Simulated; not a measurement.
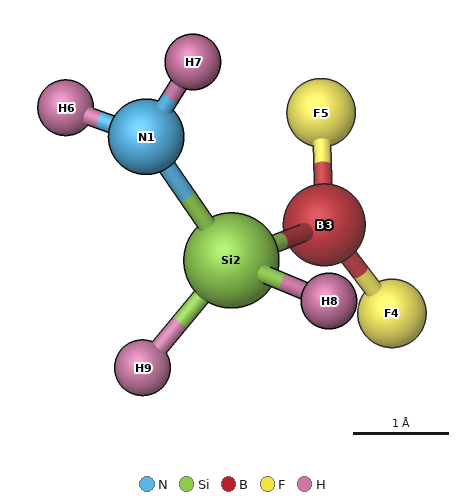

The structure as given in the input (ball-and-stick view, seen at a tilt; atoms are numbered from 1 in the order of the input). Bond lengths as drawn: B–F 1.32 Å, B–Si 2.04 Å, H–N 1.01 Å, H–Si 1.49 Å and N–Si 1.72 Å.

# BSiNH4F2: molecular dynamics (part 1 of 2)

System: BSiNH4F2, SMILES N[SiH2]B(F)F.
Method: RKS revPBE-d3bj/def2-SVP.

The geometry comes from this level: PBE0-D4/def2-TZVP. Figures and captions count atoms from 1; the log counts them from 0 in places.

**The input**
```yaml
crystal:
  periodic: [false, false, false]
  atoms:
    - {symbol: N, position_ang: [0.648963, 0.424821, 1.461062]}
    - {symbol: Si, position_ang: [0.231936, -0.628180, 0.164894]}
    - {symbol: B, position_ang: [-0.749392, 0.208470, -1.419844]}
    - {symbol: F, position_ang: [-1.122355, -0.512348, -2.464614]}
    - {symbol: F, position_ang: [-1.052631, 1.495048, -1.473948]}
    - {symbol: H, position_ang: [-0.078689, 0.789909, 2.054830]}
    - {symbol: H, position_ang: [1.369977, 1.115332, 1.324678]}
    - {symbol: H, position_ang: [1.483566, -1.233684, -0.366306]}
    - {symbol: H, position_ang: [-0.642975, -1.705668, 0.702148]}
basis:
  gaussian: {orbitals: def2-SVP}
hamiltonian: {xc: {name: revPBE}, dispersion: d3bj}
md: {timestep: 0.5 fs, n_steps: 30, ensemble: nvt_nose_hoover, temperature: 1000, initial_velocities: maxwell_boltzmann, seed: 222}
```

Machine: 2 threads of AMD EPYC, 15 GiB of memory available, shared host.

Command:
```bash
dft run in.yaml --threads 2 --pin off --events-out ev --progress --plain --max-ram 4352MiB
```

**What the program printed**
```
Functional definition: revPBE
  name "revPBE"
  cite "Zhang & Yang, Phys. Rev. Lett. 80, 890 (1998) doi:10.1103/PhysRevLett.80.890"
  cite "Perdew, Burke & Ernzerhof, Phys. Rev. Lett. 77, 3865 (1996) doi:10.1103/PhysRevLett.77.3865"
  parameter kappa = 1.245
  parameter beta = 0.06672455060314922
  exchange = pbe_x(kappa = kappa, mu = beta*pi^2/3)
  correlation = pbe_c(beta = beta)
1050 factors; their error is unknown
mean field evaluation 1: about -15525.5567 eV, gradient 6.5e1 eV
mean field evaluation 2: about -15464.4763 eV, gradient 1.3e2 eV
mean field evaluation 4: about -15533.2510 eV, gradient 1.3e1 eV
mean field evaluation 8: about -15533.6473 eV, gradient 2.0e-1 eV
mean field evaluation 16: about -15533.5811 eV, gradient 3.2e-4 eV
mean field -15533.58112230 eV, -570.8485772052 hartree, gradient 3.0e-5 eV, S^2 0.000000; 0 other end points of the search recorded, 0 dependent functions left out
the calculation of the forces begins
reference -15533.58116655 eV, -570.8485788311 hartree; 24, 24 occupied and 70, 70 virtual orbitals, 1050 factors
md step     0: t =     0.00 fs  T =  1000.0 K  F+E_penalty+E_count = -15533.96519751 eV  E_kin = 0.904820 eV  conserved = -15533.06037752 eV  (27 SCF iters)
these checks for a lower state are left out or cut short: starts, cluster_reference, orbital_swaps, neighbouring_geometries, increment
1050 factors; their error is unknown
mean field -15533.57415821 eV, -570.8483212794 hartree, gradient 1.9e-5 eV, S^2 0.000000; 0 other end points of the search recorded, 0 dependent functions left out
the calculation of the forces begins
reference -15533.57420250 eV, -570.8483229071 hartree; 24, 24 occupied and 70, 70 virtual orbitals, 1050 factors
md step     1: t =     0.50 fs  T =   992.0 K  F+E_penalty+E_count = -15533.95797399 eV  E_kin = 0.897572 eV  conserved = -15533.06040172 eV  (28 SCF iters, 3 dispersion substeps)
[... from here on the SCF iterations and repeated set-up lines of each step are left out, up to the last step ...]
md step     2: t =     1.00 fs  T =   970.1 K  F+E_penalty+E_count = -15533.93803364 eV  E_kin = 0.877757 eV  conserved = -15533.06027695 eV  (28 SCF iters, 3 dispersion substeps)
md step     3: t =     1.50 fs  T =   936.5 K  F+E_penalty+E_count = -15533.90735367 eV  E_kin = 0.847326 eV  conserved = -15533.06003013 eV  (28 SCF iters, 3 dispersion substeps)
md step     4: t =     2.00 fs  T =   895.3 K  F+E_penalty+E_count = -15533.86983125 eV  E_kin = 0.810105 eV  conserved = -15533.05973326 eV  (28 SCF iters, 3 dispersion substeps)
md step     5: t =     2.50 fs  T =   851.8 K  F+E_penalty+E_count = -15533.83018792 eV  E_kin = 0.770735 eV  conserved = -15533.05946801 eV  (28 SCF iters, 3 dispersion substeps)
md step     6: t =     3.00 fs  T =   810.6 K  F+E_penalty+E_count = -15533.79269320 eV  E_kin = 0.733423 eV  conserved = -15533.05929911 eV  (28 SCF iters, 3 dispersion substeps)
md step     7: t =     3.50 fs  T =   774.6 K  F+E_penalty+E_count = -15533.76012573 eV  E_kin = 0.700913 eV  conserved = -15533.05926112 eV  (27 SCF iters, 3 dispersion substeps)
md step     8: t =     4.00 fs  T =   744.8 K  F+E_penalty+E_count = -15533.73319508 eV  E_kin = 0.673914 eV  conserved = -15533.05935582 eV  (27 SCF iters, 3 dispersion substeps)
md step     9: t =     4.50 fs  T =   719.5 K  F+E_penalty+E_count = -15533.71049156 eV  E_kin = 0.651047 eV  conserved = -15533.05955365 eV  (28 SCF iters, 3 dispersion substeps)
md step    10: t =     5.00 fs  T =   695.5 K  F+E_penalty+E_count = -15533.68895413 eV  E_kin = 0.629309 eV  conserved = -15533.05979599 eV  (29 SCF iters, 3 dispersion substeps)
md step    11: t =     5.50 fs  T =   668.7 K  F+E_penalty+E_count = -15533.66481426 eV  E_kin = 0.605013 eV  conserved = -15533.06000175 eV  (29 SCF iters, 3 dispersion substeps)
md step    12: t =     6.00 fs  T =   635.6 K  F+E_penalty+E_count = -15533.63490007 eV  E_kin = 0.575075 eV  conserved = -15533.06008223 eV  (29 SCF iters, 3 dispersion substeps)
md step    13: t =     6.50 fs  T =   595.0 K  F+E_penalty+E_count = -15533.59801097 eV  E_kin = 0.538354 eV  conserved = -15533.05997888 eV  (29 SCF iters, 3 dispersion substeps)
md step    14: t =     7.00 fs  T =   548.7 K  F+E_penalty+E_count = -15533.55579232 eV  E_kin = 0.496479 eV  conserved = -15533.05970567 eV  (29 SCF iters, 3 dispersion substeps)
md step    15: t =     7.50 fs  T =   501.3 K  F+E_penalty+E_count = -15533.51246517 eV  E_kin = 0.453564 eV  conserved = -15533.05936885 eV  (29 SCF iters, 3 dispersion substeps)
md step    16: t =     8.00 fs  T =   458.2 K  F+E_penalty+E_count = -15533.47318717 eV  E_kin = 0.414615 eV  conserved = -15533.05911898 eV  (30 SCF iters, 3 dispersion substeps)
md step    17: t =     8.50 fs  T =   423.7 K  F+E_penalty+E_count = -15533.44177436 eV  E_kin = 0.383348 eV  conserved = -15533.05905761 eV  (30 SCF iters, 3 dispersion substeps)
md step    18: t =     9.00 fs  T =   398.7 K  F+E_penalty+E_count = -15533.41917416 eV  E_kin = 0.360723 eV  conserved = -15533.05917057 eV  (29 SCF iters, 3 dispersion substeps)
md step    19: t =     9.50 fs  T =   381.4 K  F+E_penalty+E_count = -15533.40364387 eV  E_kin = 0.345104 eV  conserved = -15533.05935434 eV  (31 SCF iters, 3 dispersion substeps)
md step    20: t =    10.00 fs  T =   368.8 K  F+E_penalty+E_count = -15533.39228230 eV  E_kin = 0.333700 eV  conserved = -15533.05949911 eV  (31 SCF iters, 3 dispersion substeps)
md step    21: t =    10.50 fs  T =   358.3 K  F+E_penalty+E_count = -15533.38271088 eV  E_kin = 0.324186 eV  conserved = -15533.05955079 eV  (31 SCF iters, 3 dispersion substeps)
md step    22: t =    11.00 fs  T =   348.8 K  F+E_penalty+E_count = -15533.37396252 eV  E_kin = 0.315590 eV  conserved = -15533.05951568 eV  (31 SCF iters, 3 dispersion substeps)
md step    23: t =    11.50 fs  T =   340.7 K  F+E_penalty+E_count = -15533.36644259 eV  E_kin = 0.308275 eV  conserved = -15533.05943405 eV  (31 SCF iters, 3 dispersion substeps)
md step    24: t =    12.00 fs  T =   335.3 K  F+E_penalty+E_count = -15533.36133121 eV  E_kin = 0.303376 eV  conserved = -15533.05935407 eV  (31 SCF iters, 3 dispersion substeps)
md step    25: t =    12.50 fs  T =   333.8 K  F+E_penalty+E_count = -15533.35983312 eV  E_kin = 0.302057 eV  conserved = -15533.05931486 eV  (30 SCF iters, 3 dispersion substeps)
md step    26: t =    13.00 fs  T =   337.0 K  F+E_penalty+E_count = -15533.36253699 eV  E_kin = 0.304885 eV  conserved = -15533.05934239 eV  (31 SCF iters, 3 dispersion substeps)
md step    27: t =    13.50 fs  T =   344.2 K  F+E_penalty+E_count = -15533.36900547 eV  E_kin = 0.311419 eV  conserved = -15533.05944045 eV  (31 SCF iters, 3 dispersion substeps)
md step    28: t =    14.00 fs  T =   353.8 K  F+E_penalty+E_count = -15533.37769936 eV  E_kin = 0.320141 eV  conserved = -15533.05958995 eV  (31 SCF iters, 3 dispersion substeps)
md step    29: t =    14.50 fs  T =   363.3 K  F+E_penalty+E_count = -15533.38628606 eV  E_kin = 0.328766 eV  conserved = -15533.05974555 eV  (31 SCF iters, 3 dispersion substeps)
these checks for a lower state are left out or cut short: starts, cluster_reference, orbital_swaps, neighbouring_geometries, increment
1050 factors; their error is unknown
mean field -15533.01435273 eV, -570.8277488077 hartree, gradient 6.9e-6 eV, S^2 0.000000; 0 other end points of the search recorded, 0 dependent functions left out
the calculation of the forces begins
reference -15533.01439668 eV, -570.8277504227 hartree; 24, 24 occupied and 70, 70 virtual orbitals, 1050 factors
1050 factors; their error is unknown
mean field evaluation 256: about -15532.7462 eV, gradient 1.2e1 eV
mean field -15533.01435273 eV, -570.8277488077 hartree, gradient 8.9e-6 eV, S^2 0.000000; 1 other end points of the search recorded, 0 dependent functions left out
the calculation of the forces begins
reference -15533.01439668 eV, -570.8277504227 hartree; 24, 24 occupied and 70, 70 virtual orbitals, 1050 factors
md step    30: t =    15.00 fs  T =   370.2 K  F+E_penalty+E_count = -15533.39234883 eV  E_kin = 0.334938 eV  conserved = -15533.05984529 eV  (28 SCF iters, 3 dispersion substeps)
```

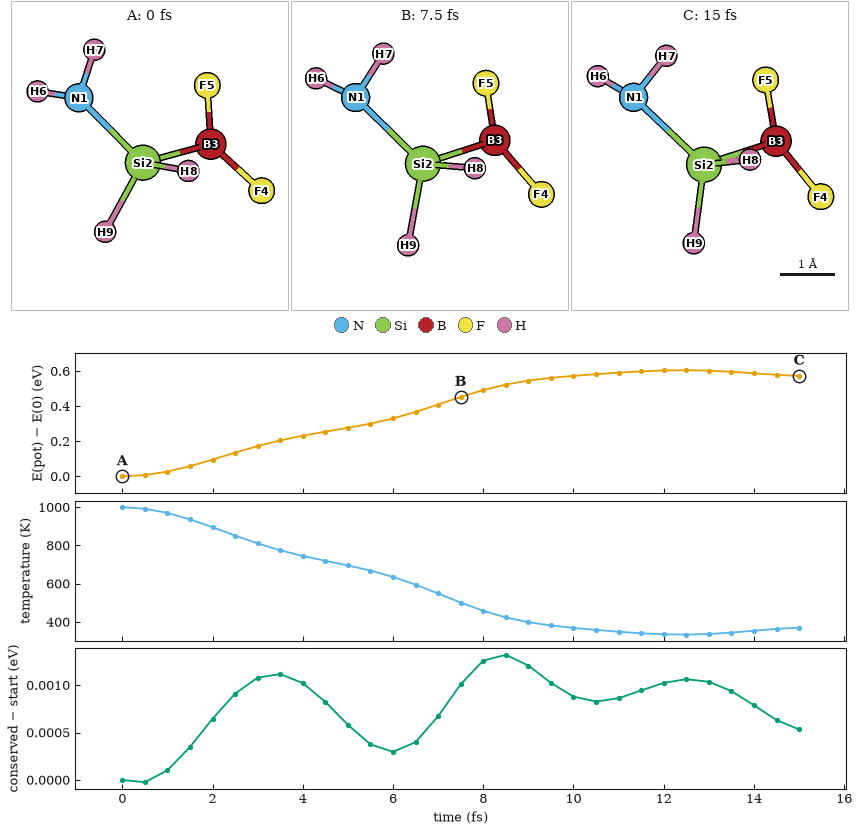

Frames of the molecular dynamics (ball-and-stick, seen at a tilt) above the curves, on which the letters mark them. The trajectory kept here has 31 frames over 15 fs. The temperature starts at 1000 K, ranges from 334 to 1000 K and averages 376 K over the second half. The potential energy ends 0.573 eV above its first value. The conserved quantity stays within 0.0013 eV. After an unweighted best fit of the last frame on the first, the root-mean-square displacement is 0.23 Å, and H9 has moved furthest (0.44 Å).

```
Total energy: -15533.39239278 eV, -570.8416415231 hartree
Atom 0 at     0.616307     0.449670     1.555801 Å, force     0.468894    -0.692072    -1.218588 eV/Å
Atom 1 at     0.242488    -0.666491     0.152491 Å, force     0.440600     1.611548    -0.403627 eV/Å
Atom 2 at    -0.673879     0.245113    -1.500450 Å, force    -1.249697     0.613769     0.688203 eV/Å
Atom 3 at    -1.174308    -0.612941    -2.453556 Å, force     0.498834     1.575783     0.582020 eV/Å
Atom 4 at    -1.053766     1.607010    -1.453037 Å, force     0.606524    -2.413611    -0.752506 eV/Å
Atom 5 at    -0.028391     1.088384     2.050688 Å, force    -0.050810    -0.372843    -0.525489 eV/Å
Atom 6 at     1.372901     1.013777     1.098473 Å, force    -0.490212    -0.090668     0.757320 eV/Å
Atom 7 at     1.603612    -1.056181    -0.363886 Å, force     0.137105     0.026564     0.168691 eV/Å
Atom 8 at    -0.465701    -1.965219     0.221090 Å, force    -0.361238    -0.258471     0.703977 eV/Å
Dipole moment:     0.061334     0.163675     0.161623 e Å
```

**Trajectory as extended XYZ (Å, eV, eV/Å), 31 frames, from step=0 to step=30**
```
9
Properties=species:S:1:pos:R:3:forces:R:3 step=0 time_fs=0.0 energy=-15533.96520 temperature=1000.0
N     0.6490    0.4248    1.4611    0.2393  -0.2205   0.3789
Si    0.2319   -0.6282    0.1649   -0.2423  -0.1282  -0.5369
B    -0.7494    0.2085   -1.4198    0.3351  -0.2833   0.5383
F    -1.1224   -0.5123   -2.4646   -0.2390  -0.5169  -0.6917
F    -1.0526    1.4950   -1.4739   -0.1849   0.8715   0.0061
H    -0.0787    0.7899    2.0548   -0.4851   0.2604   0.3813
H     1.3700    1.1153    1.3247    0.4648   0.4747  -0.0972
H     1.4836   -1.2337   -0.3663    0.3039  -0.1736  -0.1142
H    -0.6430   -1.7057    0.7021   -0.1918  -0.2841   0.1354
9
Properties=species:S:1:pos:R:3:forces:R:3 step=1 time_fs=0.5 energy=-15533.95797 temperature=992.0
N     0.6470    0.4255    1.4637    0.0009  -0.0423   0.6276
Si    0.2329   -0.6300    0.1659   -0.3253   0.1506  -0.6837
B    -0.7483    0.2159   -1.4262    0.4363  -0.6365   0.6915
F    -1.1241   -0.5167   -2.4639   -0.2356  -0.4184  -0.6729
F    -1.0519    1.4965   -1.4723   -0.2586   1.0926  -0.0771
H    -0.0744    0.8124    2.0680   -0.1930   0.0560   0.0772
H     1.3702    1.1128    1.3109    0.4314   0.4226  -0.0872
H     1.4757   -1.2279   -0.3729    0.4496  -0.2112  -0.1334
H    -0.6338   -1.7161    0.6668   -0.3057  -0.4134   0.2580
9
Properties=species:S:1:pos:R:3:forces:R:3 step=2 time_fs=1.0 energy=-15533.93803 temperature=970.1
N     0.6451    0.4261    1.4665   -0.1768   0.1998   0.8663
Si    0.2339   -0.6317    0.1669   -0.4041   0.4014  -0.8124
B    -0.7471    0.2233   -1.4323    0.5290  -0.9882   0.8257
F    -1.1258   -0.5210   -2.4633   -0.2281  -0.3142  -0.6445
F    -1.0512    1.4980   -1.4707   -0.3316   1.3082  -0.1559
H    -0.0707    0.8351    2.0813    0.0973  -0.1634  -0.2341
H     1.3714    1.1114    1.2970    0.3376   0.3189  -0.0607
H     1.4689   -1.2226   -0.3799    0.5784  -0.2398  -0.1470
H    -0.6254   -1.7275    0.6320   -0.4016  -0.5228   0.3625
9
Properties=species:S:1:pos:R:3:forces:R:3 step=3 time_fs=1.5 energy=-15533.90735 temperature=936.5
N     0.6431    0.4267    1.4694   -0.2730   0.4697   1.0606
Si    0.2349   -0.6334    0.1678   -0.4787   0.6103  -0.9220
B    -0.7458    0.2304   -1.4383    0.6112  -1.3312   0.9408
F    -1.1276   -0.5254   -2.4627   -0.2166  -0.2050  -0.6071
F    -1.0506    1.4997   -1.4691   -0.4020   1.5121  -0.2295
H    -0.0666    0.8574    2.0941    0.3487  -0.3758  -0.5192
H     1.3734    1.1107    1.2829    0.1984   0.1779  -0.0180
H     1.4636   -1.2178   -0.3872    0.6832  -0.2567  -0.1517
H    -0.6179   -1.7401    0.5981   -0.4714  -0.6012   0.4460
9
Properties=species:S:1:pos:R:3:forces:R:3 step=4 time_fs=2.0 energy=-15533.86983 temperature=895.3
N     0.6411    0.4275    1.4725   -0.2858   0.7317   1.1887
Si    0.2358   -0.6351    0.1687   -0.5485   0.7661  -1.0132
B    -0.7444    0.2372   -1.4441    0.6816  -1.6577   1.0374
F    -1.1294   -0.5299   -2.4622   -0.2011  -0.0921  -0.5619
F    -1.0500    1.5016   -1.4675   -0.4679   1.6977  -0.2974
H    -0.0618    0.8788    2.1056    0.5385  -0.5639  -0.7547
H     1.3759    1.1104    1.2688    0.0343   0.0176   0.0378
H     1.4598   -1.2137   -0.3949    0.7580  -0.2599  -0.1447
H    -0.6116   -1.7542    0.5652   -0.5091  -0.6395   0.5079
9
Properties=species:S:1:pos:R:3:forces:R:3 step=5 time_fs=2.5 energy=-15533.83019 temperature=851.8
N     0.6391    0.4283    1.4758   -0.2259   0.9546   1.2399
Si    0.2367   -0.6367    0.1694   -0.6125   0.8617  -1.0880
B    -0.7428    0.2436   -1.4496    0.7384  -1.9600   1.1164
F    -1.1312   -0.5343   -2.4618   -0.1818   0.0233  -0.5100
F    -1.0494    1.5037   -1.4660   -0.5274   1.8582  -0.3593
H    -0.0557    0.8988    2.1153    0.6556  -0.7147  -0.9264
H     1.3785    1.1101    1.2547   -0.1336  -0.1431   0.1019
H     1.4579   -1.2102   -0.4029    0.7988  -0.2484  -0.1240
H    -0.6064   -1.7698    0.5336   -0.5116  -0.6317   0.5495
9
Properties=species:S:1:pos:R:3:forces:R:3 step=6 time_fs=3.0 energy=-15533.79269 temperature=810.6
N     0.6370    0.4294    1.4793   -0.1089   1.1135   1.2115
Si    0.2375   -0.6383    0.1701   -0.6686   0.8957  -1.1497
B    -0.7411    0.2496   -1.4549    0.7802  -2.2302   1.1791
F    -1.1331   -0.5388   -2.4615   -0.1591   0.1401  -0.4527
F    -1.0490    1.5061   -1.4645   -0.5784   1.9875  -0.4152
H    -0.0479    0.9171    2.1228    0.6964  -0.8195  -1.0270
H     1.3807    1.1096    1.2410   -0.2863  -0.2879   0.1685
H     1.4578   -1.2073   -0.4112    0.8040  -0.2224  -0.0887
H    -0.6025   -1.7869    0.5033   -0.4794  -0.5768   0.5741
9
Properties=species:S:1:pos:R:3:forces:R:3 step=7 time_fs=3.5 energy=-15533.76013 temperature=774.6
N     0.6349    0.4306    1.4830    0.0498   1.1903   1.1051
Si    0.2382   -0.6397    0.1706   -0.7144   0.8723  -1.2017
B    -0.7391    0.2551   -1.4599    0.8058  -2.4615   1.2272
F    -1.1349   -0.5432   -2.4612   -0.1332   0.2568  -0.3913
F    -1.0486    1.5087   -1.4630   -0.6193   2.0797  -0.4652
H    -0.0386    0.9335    2.1278    0.6617  -0.8719  -1.0530
H     1.3823    1.1083    1.2276   -0.4088  -0.4043   0.2318
H     1.4597   -1.2049   -0.4197    0.7748  -0.1831  -0.0389
H    -0.5998   -1.8055    0.4743   -0.4165  -0.4783   0.5860
9
Properties=species:S:1:pos:R:3:forces:R:3 step=8 time_fs=4.0 energy=-15533.73320 temperature=744.8
N     0.6328    0.4320    1.4869    0.2379   1.1725   0.9249
Si    0.2389   -0.6411    0.1711   -0.7474   0.8004  -1.2469
B    -0.7370    0.2600   -1.4646    0.8142  -2.6480   1.2621
F    -1.1368   -0.5476   -2.4610   -0.1046   0.3723  -0.3271
F    -1.0483    1.5116   -1.4617   -0.6484   2.1303  -0.5097
H    -0.0276    0.9477    2.1303    0.5539  -0.8670  -1.0033
H     1.3829    1.1060    1.2147   -0.4909  -0.4842   0.2865
H     1.4635   -1.2030   -0.4283    0.7146  -0.1328   0.0236
H    -0.5980   -1.8251    0.4468   -0.3292  -0.3436   0.5899
```

The run behind this (9 atoms in its input) took 16 s of wall time on 2 threads of AMD EPYC 9R45. The machine was shared, so the time is rough. The program was a development build.
